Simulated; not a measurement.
# BaZrO3 (Pm-3m): refractive index against wavelength

The refractive index of BaZrO3 (Pm-3m) below the direct gap (3.35 eV on the mesh) is read from one computed spectrum, n = √(Re ε).

It takes space group Pm-3m (No. 221, cubic). The conventional cell has a = 4.191 Å, b = 4.191 Å, c = 4.191 Å, α = 90.00°, β = 90.00°, γ = 90.00°. Around Ba on site a lie 12 O at 2.96 Å. Zr on site b is surrounded by 6 O at 2.10 Å. O on site c is surrounded by 2 Zr at 2.10 Å.

Method: PBEsol, independent particles, k-mesh 6×6×6 with interpolation inside its cells, Gaussian parameter 0.1 eV.

Launch of the response step: `dft run input.yaml --threads 4 --pin off --max-ram 8192MiB --backend cpu --events-out ev --progress --plain --runs-dir out`. The run took 24 s, on 4 threads of AMD EPYC (Zen 3), with other jobs on the host.

```
wavelength (nm)  photon energy E (eV)       n
           1550                 0.800  2.2674
           1310                 0.946  2.2721
           1064                 1.165  2.2806
            850                 1.459  2.2953
            700                 1.771  2.3158
            633                 1.959  2.3308
            532                 2.331       ?
```

In the single-oscillator model n² − 1 = E₀E_d/(E₀² − E²), so 1/(n² − 1) = E₀/E_d − E²/(E₀E_d) is linear in E².

Working, on the rows shown:

| x = E² (eV²) | y = 1/(n² − 1) |
| --- | --- |
| 0.639837 | 0.241482 |
| 0.895757 | 0.240244 |
| 1.35784 | 0.238031 |
| 2.12762 | 0.23428 |
| 3.13716 | 0.229204 |
| 3.83641 | 0.2256 |

Means: x̄ = 1.9991, ȳ = 0.23481. Σ(x − x̄)(y − ȳ) = -0.0405, Σ(x − x̄)² = 8.164. Slope = -0.0405 / 8.164 = -0.004961; intercept = ȳ − slope · x̄ = 0.24472. Turned back into n, the line misses the rows shown by at most 0.00044.

Q: What does the fit predict for the withheld row, and how well does it do?

A: At x = 5.4314 the line gives y = 0.21778, that is 2.3647. The run gave 2.3681, so the extrapolation is off by 0.0034, 3 % of the range in the table.

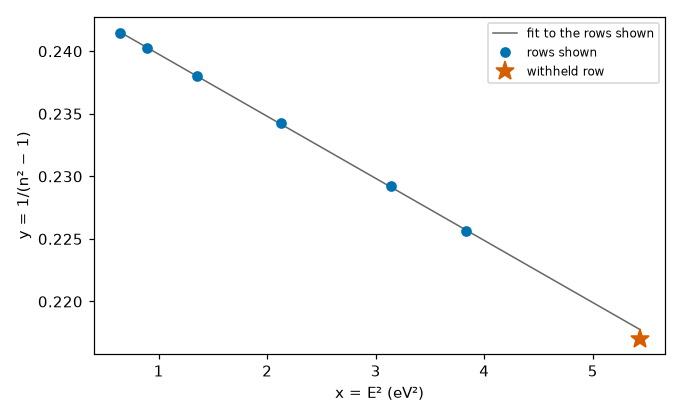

Refitted with all rows, the slope is -0.005084 and the intercept 0.24492. These give E₀ = √(intercept/−slope) = 6.94 eV and E_d = E₀/intercept = 28.3 eV; E₀ is 2.1 times the direct gap. The electronic limit at long wavelengths, without lattice vibrations, is n = √(1 + 1/intercept) = 2.255. Excitons are left out and so are local fields; PBEsol gaps are as a rule too small. Spin-orbit coupling is left out.

[Logs are printed without paths, hosts, clocks, repeated set-up lines and the standing remarks that a program may print on its own settings, such as how far it seeks lower states.]
